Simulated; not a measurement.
**C2H5N2: single-point calculation**

- system: C2H5N2, multiplicity 2
- method: UKS PBE-D4/def2-TZVPP

The geometry is the reactant side of a reaction. The reaction was set up to form H1–N5 and to break H1–C2 (atoms counted from 1 in the order of the input); sticks are drawn by distance alone. The geometry comes from this level: PBE0-D4/def2-TZVP.

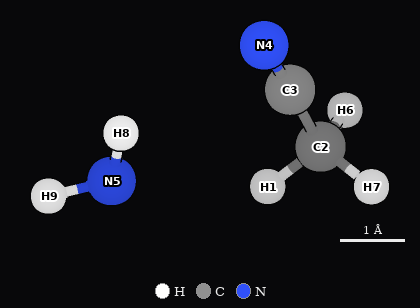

Fig. 1: The structure as given in the input (ball-and-stick view, seen at a tilt; atoms are numbered from 1 in the order of the input). Bond lengths as drawn: C–C 1.45 Å, C–H 1.09 Å, C–N 1.15 Å and H–N 1.03 Å.

Input
```yaml
crystal:
  periodic: [false, false, false]
  atoms:
    - {symbol: H, position_ang: [1.118003, 0.275340, -0.330160]}
    - {symbol: C, position_ang: [0.600126, 0.060649, -1.267259]}
    - {symbol: C, position_ang: [-0.772606, -0.287275, -0.965063]}
    - {symbol: N, position_ang: [-1.856572, -0.559711, -0.695668]}
    - {symbol: N, position_ang: [0.063530, 0.184240, 2.070270]}
    - {symbol: H, position_ang: [1.094936, -0.768199, -1.775446]}
    - {symbol: H, position_ang: [0.631876, 0.941006, -1.910762]}
    - {symbol: H, position_ang: [-0.881792, -0.094275, 1.782111]}
    - {symbol: H, position_ang: [0.002500, 0.248226, 3.091875]}
basis:
  gaussian: {orbitals: def2-TZVPP}
magnetization: {spin_polarized: true, initial_magnetization: 1}
hamiltonian: {xc: pbe, dispersion: d4}
```

Machine: 4 threads of Arm Neoverse V1, 23 GiB of memory available, shared host.

Run as:
```bash
dft run in.yaml --threads 4 --pin off --events-out ev --progress --plain --max-ram 9574MiB
```

Output
```
Functional definition: PBE
  name "PBE"
  cite "Perdew, Burke & Ernzerhof, Phys. Rev. Lett. 77, 3865 (1996) doi:10.1103/PhysRevLett.77.3865"
  parent pbe
  parameter kappa = 0.804
  parameter beta = 0.06672455060314922
  exchange = pbe_x(kappa = kappa, mu = beta*pi^2/3)
  correlation = pbe_c(beta = beta)
965 factors; their error is unknown
mean field evaluation 1: about -5117.1132 eV, gradient 5.2e1 eV
mean field evaluation 2: about -5102.7783 eV, gradient 7.3e1 eV
mean field evaluation 4: about -5128.4326 eV, gradient 6.6e0 eV
mean field evaluation 8: about -5128.5888 eV, gradient 3.5e-1 eV
mean field evaluation 16: about -5128.5891 eV, gradient 1.2e-4 eV
mean field -5128.58909129 eV, -188.4721728223 hartree, gradient 1.5e-5 eV, S^2 0.752917; 0 other end points of the search recorded, 0 dependent functions left out
reference -5128.58912702 eV, -188.4721741355 hartree; 16, 15 occupied and 178, 179 virtual orbitals, 965 factors
Total energy: -5128.69857335 eV, -188.4761962139 hartree
```

Results in brief

```tsv
quantity	value
outcome	converged
total energy	−5128.6986 eV
mean-field energy	−5128.5891 eV
dispersion energy	−0.1094 eV
⟨S²⟩	0.753
SCF solution under orbital rotations	stable
wall time	1.6 s (CPU time 5.8 s)
peak memory	0.39 GiB
```
